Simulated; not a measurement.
# The band structure of Nb₃Sn

Nb₃Sn in the cubic space group Pm3̄n, with a = 5.282 Å. The bands below were taken from a PBEsol calculation with spin–orbit coupling by the program (a plane-wave cutoff of 420 eV and 6 × 6 × 6 k-points). Zero is the Fermi level.

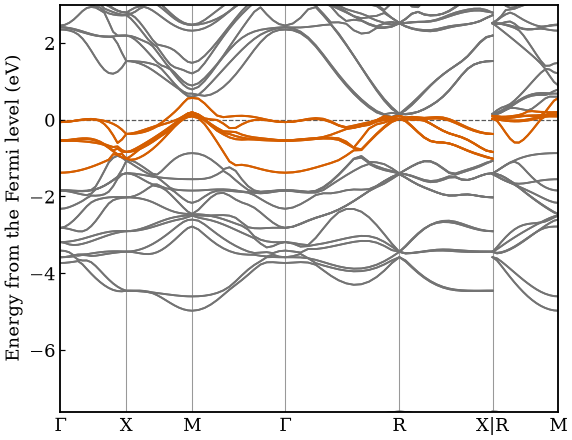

Six bands cross the Fermi level on these lines, each for both spins, so there is no gap. The lowest of them runs from −1.38 eV at Γ to 0.09 eV between M and R (about 13 % of the way from M). Another, higher up, runs from −1.01 eV at X to 0.10 eV at M.

The run (SCF, bands and DOS, PBEsol, spin-orbit, Nb3Sn, 8 atoms, k-mesh 6×6×6, cutoff 420 eV, dense mesh 10×10×10) took 6.1 min on 4 threads of Arm Neoverse V2, shared host.
